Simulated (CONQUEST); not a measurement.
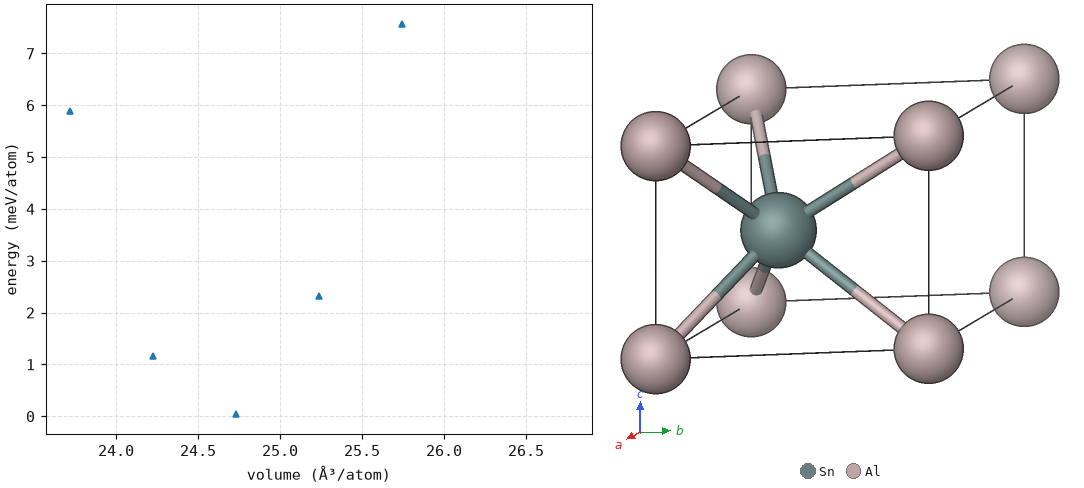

Plotted: energy against volume for AlSn, space group P-6m2 (No. 187). The conventional cell is drawn beside the plot.

Cell as given: a = 3.307 Å, b = 4.198 Å, c = 7.271 Å, α = 90.00°, β = 90.00°, γ = 90.00°; 4 atoms.

How it was computed, with CONQUEST 1.3: DFT in numerical atomic orbitals with pseudopotentials, no spin polarisation; energies at scaled volumes of the given cell, shape and fractions fixed, counted from the fit's minimum, third-order Birch-Murnaghan fit. Level: PBEsol.

k mesh 8×6×4; occupations Fermi–Dirac; smearing width 0.05 eV; potentials PseudoDojo NC PBEsol; program settings basis DZP, grid points 32,40,72.

The points at volume 26.25 Å³/atom and 26.75 Å³/atom are left out of the plot. What values does the calculation give there?

| volume (Å³/atom) | energy (meV/atom) |
| --- | --- |
| 26.25 | 15.20 |
| 26.75 | 25.00 |

Note: shape and atomic fractions are frozen while scaling, which makes layered, chain and framework solids too stiff.

Run time: the PBEsol equation of state behind this took 4.8 min of wall time on one thread of Intel Xeon 6975P-C (Granite Rapids). The host was shared with other jobs.
